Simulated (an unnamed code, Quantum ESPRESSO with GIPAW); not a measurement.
# Shieldings and field gradients in Cs2Se

The task is to compute the NMR parameters of Cs2Se site by site.

Calculated with Quantum ESPRESSO with GIPAW 8.0dev (patched build); DFT, LDA, plane-wave PAW (pslibrary 1.0.0 recipes), scalar-relativistic, GIPAW; a patched development version of the program.

### 1. The structure

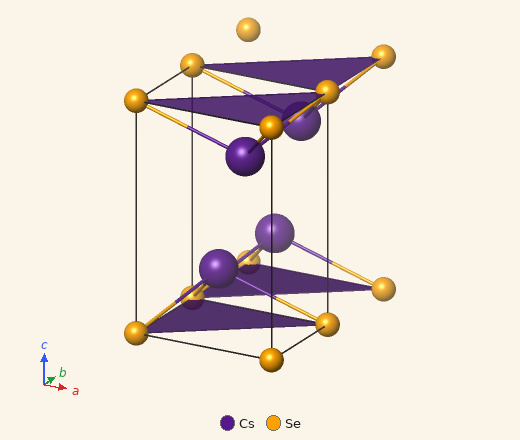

The cell as given, slightly off an axis (caesium purple, selenium orange). 1×2×1 cells are drawn. Bonds to atoms that aren't drawn are left out. Some periodic images of atoms are drawn too.

The cell is a computed entry of the Materials Project; it need not be the form that is stable at ambient conditions.

This structure had its atoms relaxed beforehand (DFT, LDA, plane-wave PAW, default files (PAW set soft_2), scalar-relativistic, the unnamed code), starting from the database entry, since shieldings follow bond lengths closely.

### 2. Ground state

GIPAW is a response on top of the ground state, so the wavefunctions come first. Their errors pass straight into the induced current, hence the tight threshold. No empty states are asked for: the response is solved without them. The mesh has a spacing of 0.27 Å⁻¹ at most. The PAW files were made with ld1.x from the pslibrary 1.0.0 recipes, with GIPAW reconstruction switched on.

File scf.in:

```
&control
  calculation = 'scf'
  prefix = 'x'
  outdir = './tmp/'
  pseudo_dir = './'
/
&system
  ibrav = 0
  nat = 3
  ntyp = 2
  ecutwfc = 55
  ecutrho = 330
  nbnd = 12
/
&electrons
  conv_thr = 1.0d-10
  mixing_beta = 0.7
  electron_maxstep = 100
/
ATOMIC_SPECIES
  Cs 132.905 Cs.lda-spn-kjpaw_psl.1.0.0-gipaw.UPF
  Se 78.971 Se.lda-n-kjpaw_psl.1.0.0-gipaw.UPF
CELL_PARAMETERS angstrom
  5.50500667 0.00000000 0.00000000
  -2.75250333 4.76747562 0.00000000
  0.00000000 0.00000000 6.62641403
ATOMIC_POSITIONS crystal
  Cs 0.33333333 0.66666667 0.21402025
  Cs 0.66666667 0.33333333 0.78597975
  Se -0.00000000 -0.00000000 0.00000000
K_POINTS automatic
  5 5 4 0 0 0
```

Launch:

```sh
$ mpirun -np 2 pw.x -nk 2 -in scf.in > scf.out
```

The log of the run:

```text
[...]
as large as its charge; the limit is 4.5
     Functions over the limit replaced by smooth ones with the moment of the charge, as mend_augmentation asks: 3
     This moves results (see INPUT_PW). Waves and levels in the save fit builds from 8.0dev_s219 on
     using ibrav=0 with symmetry is DISCOURAGED, use correct ibrav instead

     bravais-lattice index     =            0
     lattice parameter (alat)  =      10.4030  a.u.
     unit-cell volume          =    1173.6038 (a.u.)^3
     number of atoms/cell      =            3
     number of atomic types    =            2
     number of electrons       =        24.00
     number of Kohn-Sham states=           12
     kinetic-energy cutoff     =      55.0000  Ry
     charge density cutoff     =     330.0000  Ry
     scf convergence threshold =      1.0E-10
     mixing beta               =       0.7000
     number of iterations used =            8  plain     mixing
     Exchange-correlation= SLA-PZ-NOGX-NOGC
                           (   1   1   0   0   0   0   0)
[...]
Cs                9.00   132.90500     Cs( 1.00)
     Se                6.00    78.97100     Se( 1.00)

     12 Sym. Ops., with inversion, found
[...]
number of k points=    17
[...]
Dense  grid:   118843 G-vectors     FFT dimensions: (  64,  64,  75)

     Smooth grid:    64721 G-vectors     FFT dimensions: (  50,  50,  60)

     Initial potential from superposition of free atoms

     starting charge      23.9340, renormalised to      24.0000
     Starting wfcs are   14 randomized atomic wfcs

     Self-consistent Calculation

     iteration #  1     ecut=    55.00 Ry     beta= 0.70
     Davidson diagonalization with overlap
     ethr =  1.00E-02,  avg # of iterations =  1.0

     total energy              =    -989.67498211 Ry
     estimated scf accuracy    <       0.54495582 Ry

     iteration #  2     ecut=    55.00 Ry     beta= 0.70
     Davidson diagonalization with overlap
     ethr =  2.27E-03,  avg # of iterations =  6.4

     total energy              =    -989.85597575 Ry
     estimated scf accuracy    <       0.88649207 Ry

     iteration #  3     ecut=    55.00 Ry     beta= 0.70
     Davidson diagonalization with overlap
     ethr =  2.27E-03,  avg # of iterations =  5.0

     total energy              =    -990.02001860 Ry
     estimated scf accuracy    <       0.00523600 Ry

[...]
total energy              =    -990.03117325 Ry
[...]
iteration # 31     ecut=    55.00 Ry     beta= 0.70
     Davidson diagonalization with overlap
     ethr =  2.37E-12,  avg # of iterations =  4.4

     total energy              =    -990.03117325 Ry
     estimated scf accuracy    <          2.9E-10 Ry

     iteration # 32     ecut=    55.00 Ry     beta= 0.70
     Davidson diagonalization with overlap
     ethr =  1.23E-12,  avg # of iterations =  4.9

     End of self-consistent calculation
     [one-electron energies left out]

!    total energy              =    -990.03117325 Ry
     total all-electron energy =    -35977.579793 Ry
     estimated scf accuracy    <          6.1E-11 Ry

     The total energy is the sum of the following terms:
     one-electron contribution =     -26.57950973 Ry
     hartree contribution      =      22.14283957 Ry
     xc contribution           =     -48.84934441 Ry
     ewald contribution        =     -72.48395355 Ry
     one-center paw contrib.   =    -864.26120514 Ry

     convergence has been achieved in  32 iterations
[...]
JOB DONE.
```

It converged in 32 cycles to an estimated accuracy of 6e-11 Ry, on 17 irreducible k-points.

### 3. Magnetic response

A uniform field breaks periodicity, so gipaw.x applies it as a wave of small q and takes the limit. It solves for the first-order states, builds the induced current and gets the field at each nucleus by Biot–Savart; the PAW spheres add what the smooth waves miss near the nuclei. pawproj makes the reconstruction use the PAW data sets' own projectors.

File nmr.in:

```
&inputgipaw
  job = 'nmr'
  prefix = 'x'
  tmp_dir = './tmp/'
  restart_mode = 'from_scratch'
  verbosity = 'low'
  q_gipaw = 0.01
  spline_ps = .true.
  conv_threshold = 1.0d-14
  use_nmr_macroscopic_shape = .true.
  pawproj(1) = .true.
  pawproj(2) = .true.
/
```

Launch:

```sh
$ mpirun -np 2 gipaw.x -in nmr.in > nmr.out
```

The log of the run:

```text
[banner, memory and clock lines left out]
[a note of our patched build left out]

     Parallelizing q-star over 1 images

     IMPORTANT: XC functional enforced from input :
     Exchange-correlation= PZ
                           (   1   1   0   0   0   0   0)
     Any further DFT definition will be discarded
     Please, verify this is what you really want

     In Cs.lda-spn-kjpaw_psl.1.0.0-gipaw.UPF the largest augmentation function (projectors 1 and 5, L = 1) is 16.7 times
     as large as its charge; the limit is 4.5
     Functions over the limit replaced by smooth ones with the moment of the charge, as in the saved run: 3
[...]
projs nearly linearly dependent: l=0  n1,n2= 2, 3  s=  0.99605075
[...]
projs nearly linearly dependent: l=0  n1,n2= 1, 2  s=  0.99206690
[...]
WARNING: some symmetry operations do not permute x, y and z, so the susceptibility and the shape term are
     wrong: all shieldings move alike (in wurtzite BN nosym gave 13 and 6 ppm more at 3 and 6 points an axis).
     Run pw.x with nosym, and raise the mesh until the susceptibility stays

     alpha_pv=     43.0568 eV

     spline_ps is .false., expect some extrapolation errors

     q-space interpolation up to    66.00 Rydberg

     GIPAW job: nmr
     NMR macroscopic correction: yes
             0.6667          0.0000          0.0000
             0.0000          0.6667          0.0000
             0.0000          0.0000          0.6667
[...]
Computing the magnetic susceptibility     isolve=0    ethr=  0.1000E-13
     Starting from scratch
     k-point #    1 of    17      pool #  1
[...]
End of magnetic susceptibility calculation

     f-sum rule (1st term):
           -30.6774          0.0000          0.0000
             0.0000        -30.6774          0.0000
             0.0000          0.0000        -30.6526

     f-sum rule (2nd term):
             0.9417         -0.0000          0.0000
            -0.0000          0.9417         -0.0000
             0.0000          0.0000          0.9215

     f-sum rule (should be   -29.7299):
           -29.7356          0.0000          0.0000
             0.0000        -29.7356         -0.0000
             0.0000          0.0000        -29.7311

[... susceptibilities left out ...]
     Contributions to the NMR chemical shifts: -------------------------------

     Macroscopic shape contribution in ppm:                    6.21
             6.1677         -0.0000          0.0000
            -0.0000          6.1677          0.0000
            -0.0000         -0.0000          6.3017

     Core contribution in ppm:

     Atom  1  Cs  pos: ( -0.000000  0.577350  0.257618)  core sigma:        5981.38
     Atom  2  Cs  pos: (  0.500000  0.288675  0.946089)  core sigma:        5981.38
     Atom  3  Se  pos: (  0.000000  0.000000  0.000000)  core sigma:        2988.80

     Bare contribution in ppm:

     Atom  1  Cs  pos: ( -0.000000  0.577350  0.257618)  bare sigma:          97.77
[...]
Atom  2  Cs  pos: (  0.500000  0.288675  0.946089)  bare sigma:          97.77
[...]
Atom  3  Se  pos: (  0.000000  0.000000  0.000000)  bare sigma:          26.75
[...]
Diamagnetic contribution in ppm:

     Atom  1  Cs  pos: ( -0.000000  0.577350  0.257618)  dia sigma:         -36.44
[...]
Atom  2  Cs  pos: (  0.500000  0.288675  0.946089)  dia sigma:         -36.44
[...]
Atom  3  Se  pos: (  0.000000  0.000000  0.000000)  dia sigma:         -13.09
[...]
Paramagnetic contribution in ppm:

     Atom  1  Cs  pos: ( -0.000000  0.577350  0.257618)  para sigma:       -3348.97
[...]
Atom  2  Cs  pos: (  0.500000  0.288675  0.946089)  para sigma:       -3348.97
[...]
Atom  3  Se  pos: (  0.000000  0.000000  0.000000)  para sigma:       -2155.59
[...]
Paramagnetic US occ-occ contribution in ppm:

     Atom  1  Cs  pos: ( -0.000000  0.577350  0.257618)  para_oo sigma:          -2.14
[...]
Atom  2  Cs  pos: (  0.500000  0.288675  0.946089)  para_oo sigma:          -2.14
[...]
Atom  3  Se  pos: (  0.000000  0.000000  0.000000)  para_oo sigma:          19.37
[...]
Paramagnetic US L_R Q_R contribution in ppm:

     Atom  1  Cs  pos: ( -0.000000  0.577350  0.257618)  para_lq sigma:        2204.99
[...]
Atom  2  Cs  pos: (  0.500000  0.288675  0.946089)  para_lq sigma:        2204.99
[...]
Atom  3  Se  pos: (  0.000000  0.000000  0.000000)  para_lq sigma:         513.72
[...]
Total NMR chemical shifts in ppm: ---------------------------------------
     (adopting the Simpson convention for anisotropy and asymmetry)-----------

     Atom  1  Cs  pos: ( -0.000000  0.577350  0.257618)  Total sigma:        4902.82
          5097.8138          0.0000         -0.0000
             0.0000       5097.8138          0.0000
            -0.0000          0.0000       4512.8199

     Cs      1    anisotropy:   -584.99    eta:    0.0000
[...]
Atom  2  Cs  pos: (  0.500000  0.288675  0.946089)  Total sigma:        4902.82
[... its tensor is left out ...]
     Atom  3  Se  pos: (  0.000000  0.000000  0.000000)  Total sigma:        1386.17
          1487.1937          0.0000          0.0000
             0.0000       1487.1936          0.0000
             0.0000          0.0000       1184.1207

     Se      3    anisotropy:   -303.07    eta:    0.0000
[...]
```

The f-sum rule is met to 0.0057 of 29.7 (0.02 %). Converged shieldings require that this miss be small, but a small miss does not prove them. gipaw.x warns that with these symmetry operations the susceptibility and the shape term are unreliable; the other terms are not touched. This build smooths some augmentation functions of the files as it reads them, which, it says, moves results; by how much was not measured here.

From the symmetric part of each tensor, with principal values σ11 ≤ σ22 ≤ σ33: σ_iso is their mean, the span is σ33 − σ11 and the skew 3(σ_iso − σ22)/span. (gipaw.x prints an anisotropy in another convention.)

```tsv
site	atom no.	atoms in cell	σ_iso (ppm)	span (ppm)	skew
Cs	1	2	4897	585	-1.00
Se	3	1	1380.0	303.2	-1.00
```

The printed totals hold a macroscopic shape term of 6.2 ppm, which is taken off the shieldings here and below (some reference lines add a sphere's term back, as they say). It is the term of a spherical sample, from the valence susceptibility, a rough estimate, since the susceptibility converges slowly and lacks part of the PAW terms, above all in hexagonal and trigonal cells. Differences within the crystal don't depend on it, but shieldings of different compounds can't be compared to better than a few ppm without it.

An axis of order three or more runs through Cs and Se, so two principal values coincide and the skew is ±1. In this run the largest span among the lighter atoms is that of Se (site symmetry -3m), with principal values 1177.8, 1481.0 and 1481.0 ppm.

### 4. Electric field gradients

133Cs has a quadrupole moment, which couples to the field gradient and broadens the lines. The gradient is a property of the ground-state density and needs no response; it is taken from a second code that counts the whole PAW charge. C_Q = eQV_zz/h, with Q = -0.00343 barn for 133Cs.

This step: DFT, LDA, plane-wave PAW, default files (PAW set soft_2), scalar-relativistic, field gradients (unnamed code), on the same atoms.

File input.yaml:

```yaml
crystal:
  lattice:
    - [5.5050066668, 0.0, 0.0]
    - [-2.7525033334, 4.7674756215, 0.0]
    - [0.0, 0.0, 6.6264140343]
  atoms:
    - { symbol: Cs, position: [0.3333333333, 0.6666666667, 0.2140202545] }
    - { symbol: Cs, position: [0.6666666667, 0.3333333333, 0.7859797455] }
    - { symbol: Se, position: [0.0, 0.0, 0.0] }
kpoints:
  mp_grid: { grid: [5, 5, 4] }
scf:
  occupations: { method: fixed }
hamiltonian:
  xc: lda
output:
  forces: false
  stress: false
  efg: { quadrupole_moments_barn: { Cs: -0.00343 } }
```

Launch:

```sh
$ dft run input.yaml --threads 2 --pin off --max-ram 4096MiB --backend cpu --events-out ev --progress --plain --runs-dir out
```

The log of the run:

```text
[... set-up, SCF cycles and energies left out ...]
--- PAW observables at the nuclei: V_zz in 10²¹ V/m², potentials from the cell's mean, atoms counted from 1 ---
  atom   1  Cs V_zz =   +10.442815   η = 0.0000   by run symmetry: allowed   C_q = -0.8661 MHz
  atom   2  Cs V_zz =   +10.442815   η = 0.0000   by run symmetry: allowed   C_q = -0.8661 MHz
  atom   3  Se V_zz =    +2.747497   η = 0.0000   by run symmetry: allowed
[the lines on potentials at the nuclei are left out]
```

The job ended after 1.8 s (2 threads; peak memory 0.46 GiB).

The same from gipaw.x, job efg, which warns that it leaves out the neighbours' augmentation charge. V_zz in 10²¹ V/m²:

```tsv
site	unnamed code	gipaw.x	η_Q, first	η_Q, second
Cs	10.443	10.559	0.00	0.00
Se	2.747	3.002	0.00	0.00
```

Gradients over 0.05 agree within 10 %.

Among nuclei of half-integer spin the second-order effect is largest for 133Cs on Cs (spin 7/2, C_Q -0.87 MHz): at 9.4 T it moves the centre of gravity of the MAS line by -0.68 ppm from δ_iso, and by a quarter of that at twice the field, by δ_Q = −(3/40)(C_Q/ν0)²(1 + η²/3)[I(I+1) − 3/4]/[I²(2I−1)²] × 10⁶ ppm with ν0 = 52.9 MHz.

### 5. Sites, surroundings and shifts

Covalently bonded atoms count as neighbours within 1.18 times the sum of their radii. Otherwise a cation's neighbours lie within 1.2 times its shortest bond (1.3 for large cations, each anion's radius taken off where they differ), and an anion's are the cations that count it.

```tsv
site	atom no.	atoms in cell	surroundings	bonds (Å)	σ_iso (ppm)	C_Q (MHz)	η_Q
Cs	1	2	CsSe3	3.480	4897	-0.87	0.00
Se	3	1	bound to Cs6	3.480	1380.0	-	-
```

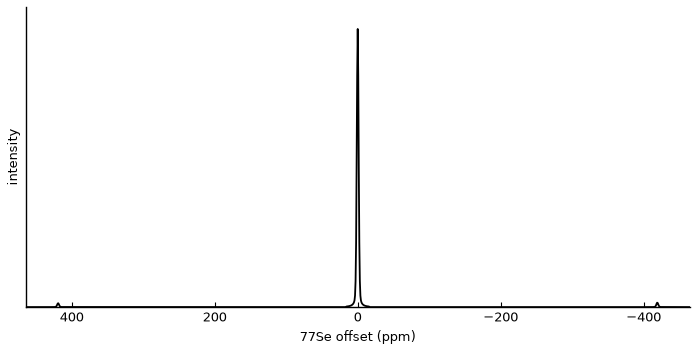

Simulated spectrum: 77Se MAS at 40 kHz, 11.7 T (95.4 MHz), lines broadened by 3 ppm; the axis counts ppm from the isotropic position of Se, as −Δσ; rigid lattice, with dipolar and J couplings left out. Lines over 1.5 % of the strongest (ppm: area): 0.0: 1.00, -419.1: 0.02. Spinning sidebands lie 419.1 ppm apart.

### 6. Cost against result

Each row names what was changed: the structure as given shows what the relaxation did; another cell volume at fixed fractional coordinates shows the pull of bond length.

Changes of σ_iso (ppm) against the run above (LDA, cutoffs 55 and 330 Ry, mesh 5×5×4).

```tsv
run	f-sum miss	Cs	Se
structure as given	0.0088	+109.8	-62.5
volume × 0.960	0.0059	-67.0	-49.7
```

The largest move is +109.8 ppm, on Cs, from structure as given.

### 7. Outcome

* 77Se shielding without shape term: 1380.0 ppm
* 133Cs shielding without shape term: 4897 ppm
* 133Cs size of C_Q: 0.87 MHz

What this shows: 77Se has one site (bound to Cs6), with isotropic shielding 1380.0 ppm (shape term left out). A shift needs a reference, δ = σ_ref − σ, fixed on measured compounds; for 77Se of this kind at this level too few were at hand, or they scattered too widely about a line, so none is given. A finer mesh and a higher cutoff were not carried through on these files. Spin-orbit coupling is missing, which matters for Cs; it can also move field gradients at such atoms, by some per cent and up to a factor of two. The scalar-relativistic files are used with non-relativistic response operators, which weighs most on the heavy atoms' own shieldings. This build of gipaw.x prints that it is not audited and that its numbers are no references by themselves. It also reports spline_ps as false although the input sets it; why was not traced. Without spin-orbit coupling, gradients at and beside the heavy atoms are unsure.

[Banner, clock, file and message-heading lines were taken out of the pw.x and gipaw.x logs.]

[Logs are printed without paths, hosts, clocks, repeated set-up lines and the standing remarks that a program may print on its own settings, such as how far it seeks lower states.]

[Hosts, paths, dates, database ids (printed as entryN), source tags and the programs' standing remarks are cut or masked in the printed files.]

[Where no reference line passes its bar on scatter, no shift is given, so a measured shift of this compound may stand uncompared.]
